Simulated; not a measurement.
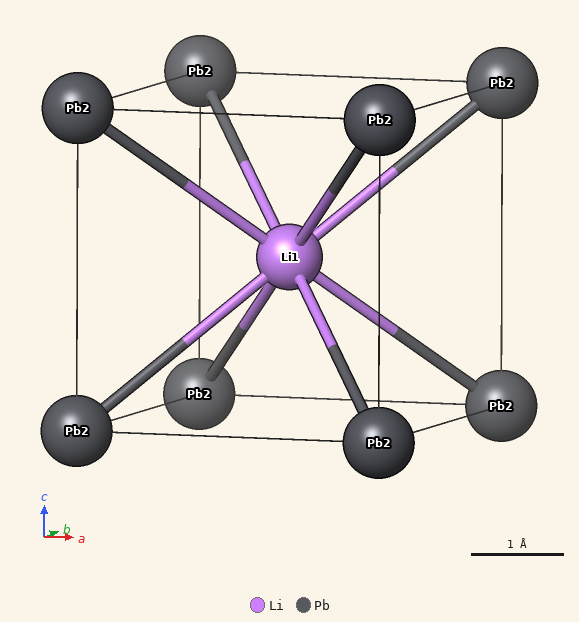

**Figure 1.** The structure (ball-and-stick view of the cell of the calculation, seen slightly off an axis; atoms are numbered from 1 in the order of the input). An atom can appear more than once, as a periodic image.

# Run report: LiPb, single-point calculation

System: LiPb (R-3m, 2 atoms in the cell).
Method: DFT, PBE, plane waves, PAW, no spin polarisation.

The structure derives from an entry of the Crystallography Open Database. Figures and captions count atoms from 1; the log counts them from 0 in places.

### The input
```yaml
crystal:
  lattice:
    - [2.493500184863, 1.439623002938, 2.062669918012]
    - [-2.493500184863, 1.439623002938, 2.062669918012]
    - [0.0, -2.879246005926, 2.062669917977]
  atoms:
    - { symbol: Li, position: [0.5, 0.5, 0.5] }
    - { symbol: Pb, position: [0.0, 0.0, 0.0] }
basis:
  ecutwfc: 420
  ecutrho_ratio: 4
kpoints:
  mp_grid: { grid: [15, 15, 15] }
hamiltonian:
  xc: pbe
scf:
  occupations: { method: gaussian, width: 0.05 }
  n_extra_bands: 8
output:
  forces: true
  stress: true
```

Launched with:
```bash
dft run input.yaml --threads 4 --pin off --max-ram 9216MiB --backend cpu --events-out ev --progress --plain --runs-dir out
```

### What the program printed
```
scf.n_extra_bands = 8 over 9 filled bands (N_el = 17.0): the run solves 17 bands
Engine: dft, x86_64-unknown-linux-gnu
Pseudopotentials: kind: paw
Pseudopotential: Li, paw, valence charge 3, recommended cutoff 420 eV (normal), Li.paw
Pseudopotential: Pb, paw, valence charge 14, recommended cutoff 420 eV (normal), Pb.paw
Functional definition: PBE
  parameter kappa = 0.804
  parameter beta = 0.06672455060314922
  exchange = pbe_x(kappa = kappa, mu = beta*pi^2/3)
  correlation = pbe_c(beta = beta)
Crystal: 2 atoms, lattice volume = 44.426 Å³
Basis set: ecut = 420 eV, 871 PW (Γ), exchange–correlation on 48×48×48 points (8 copies of the dense FFT grid, shifted against one another)
Bands: 17, of which v1, the nominal top of the filled ones, is band 9 counted from 1 (8 counted from 0)
Symmetry: 12 space group operations
Space group: R-3m (ITA 166), of the structure as read, at distance tolerance 3.5e-5 Å
k-points: 344 of 3375
Non-local potential: Li, projectors of the file, l = 0: 3, l = 1: 2, l = 2: 1
Non-local potential: Pb, projectors of the file, l = 0: 2, l = 1: 2, l = 2: 2, l = 3: 2
PAW form: soft (Blöchl's): semilocal exchange-correlation on the pseudo side does not see the compensation charge
PAW one-centre angular grid: Li, 110 points (default); XC on 64 Gauss nodes
PAW one-centre angular grid: Pb, 590 points (default); XC on 64 Gauss nodes
Initial density: superposition of atomic densities (neutral atoms: chi_scale 0, normalization atom), corrected by the library's trained network
Initial wavefunctions: pseudopotential atomic-orbital guess
Functional: x = pbe(κ = 0.804, μ = 0.2195149727645171), c = pbe(β = 0.06672455060314922)
SCF iter   1: F=—  HF=-12111.648864 eV  |F-HF|=—  |Δ(HF+E_count)|=         —  Δρ=5.24e-4  dr2=3.82e-5  ethr=1.77e-3  ⟨swp⟩=5.9  Hψ=31581  notcnv=0  defer=78
preconditioner: auto → none  [metal: Δε(μ)=0.010 eV  Ē_g=21.126 eV  σ=0.050 eV  W_gap=0.11  n_scr=6 (ndim 8)  ℏωp=21.6 eV  f_vac=0.000  D(μ)=0.78/eV (n_scr^D=6)  sad-step TF]
SCF iter   2: F=—  HF=-12111.648312 eV  |F-HF|=—  |Δ(HF+E_count)|=   5.52e-4  Δρ=4.00e-4  dr2=7.97e-5  ethr=2.24e-7  ⟨swp⟩=3.2  Hψ=13654  notcnv=0  defer=475
SCF iter   3: F=—  HF=-12111.648299 eV  |F-HF|=—  |Δ(HF+E_count)|=   1.34e-5  Δρ=1.27e-4  dr2=3.63e-6  ethr=2.24e-7  ⟨swp⟩=2.0  Hψ=7489  notcnv=0  defer=475
SCF iter   4: F=—  HF=-12111.648306 eV  |F-HF|=—  |Δ(HF+E_count)|=   6.74e-6  Δρ=4.36e-5  dr2=3.23e-7  ethr=2.13e-8  ⟨swp⟩=2.1  Hψ=7798  notcnv=0  defer=475
iter 5 did not close the SCF: its close was put off for the readings that it lacked (scf_convergence_deferred on its scf_iter line)
SCF iter   5: F=-12111.648307 eV  HF=-12111.648307 eV  |F-HF|=1.92e-8  |Δ(HF+E_count)|=   9.93e-7  Δρ=6.21e-6  dr2=6.75e-9  ethr=1.90e-9  ⟨swp⟩=3.0  Hψ=7855  notcnv=0  defer=475
SCF iter   6: F=-12111.648307 eV  HF=-12111.648307 eV  |F-HF|=4.18e-11  |Δ(HF+E_count)|=   2.11e-8  Δρ=3.34e-7  dr2=2.29e-11  ethr=3.97e-11  ⟨swp⟩=1.9  Hψ=16317  notcnv=0
SCF 1 converged in 6 iterations: F = -12111.648307 eV  dr2 = 2.29e-11
  greatest PAW one-centre occupation: 1.000 electrons in one spin orbital (limit 2), on the Li atom at site 0 (counted from 0), in its partial waves of l = 0
```

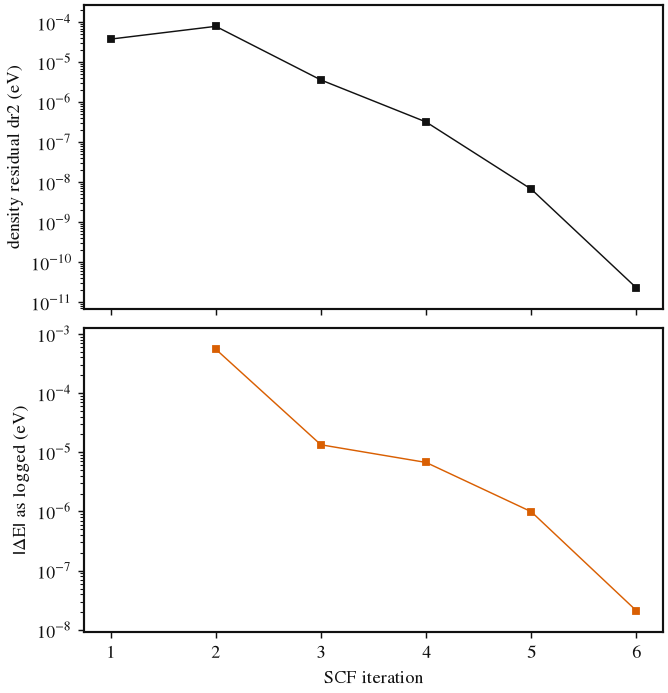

**Figure 2.** Convergence of the self-consistent field: density residual dr2 and size of the energy change against the SCF iteration. The residual comes down, with one marked jump up, by a factor of about 2, at step 2.

```
SCF converged after 6 iterations
Free energy (F): -12111.648307 eV
Harris-Foulkes:  -12111.648307 eV  (|F-HF|=4.18e-11)
Internal energy: -12111.647337 eV  (E = F + TS)
E sigma→0 (E₀):  -12111.647822 eV
Entropy (-TS):   -0.000969 eV (-0.485 meV/atom)
Fermi energy:    8.160863 eV
--- Per-component energies (eV) ---
  E_band       = -143.236599
  E_kinetic    = 311.972375
  E_local      = -1247.074412  (includes V_loc(G=0)·N_el)
  E_nonlocal   = 316.213680
  E_hartree    = 485.970756
  E_xc         = -231.282799
  E_vxc        = -146.195746  (∫ρ·V_xc dr)
  E_paw        = -10428.104449  (= ΣΔE_a)
  E_vpaw       = -350.093959  (= ΣTr[D̂ρ^β])
  E_aug_tail   = 0.000063  (compensation charges beyond the density's cutoff)
  E_ewald      = -1319.342553
  E_smearing   = -0.000969  (= −TS)
  E_closure    = -0.000000  (closes the sum)
  Σ components = -12111.648307   (vs F -12111.648307, Δ=0.00e0)
--- Forces (eV/Å), atoms counted from 1 ---
  atom   1  Li     0.00000000     0.00000000     0.00000000
  atom   2  Pb    -0.00000000     0.00000000    -0.00000000
  max |Σ_I F_I| component: 1.68e-30 eV/Å
--- Stress (GPa, compression-positive) ---
        0.917414       0.000000       0.000000
        0.000000       0.917414       0.000000
        0.000000       0.000000       0.638830
  P = ⅓ Tr σ = 0.8246 GPa (8.246 kbar)
```

### Key numbers

- outcome: converged
- space group (tolerance 0.01 Å): R-3m (166)
- electrons treated: 17
- free energy: −12111.6483 eV
- Fermi energy: 8.161 eV
- pressure: 0.82 GPa
- largest force (length of the vector): under 0.001 eV/Å
- hardware: 4 threads of Intel Xeon @ 2.50GHz (Skylake/Cascade Lake), 32 GiB of memory available, shared host
- wall time: 2.6 s (CPU time 9.3 s)
- peak memory: 0.56 GiB

### Notes

Settings chosen away from the usual ones: scf.n_extra_bands = 8, kpoints.mp_grid.grid = [15, 15, 15]. Spin–orbit coupling is left out, which matters for Pb.
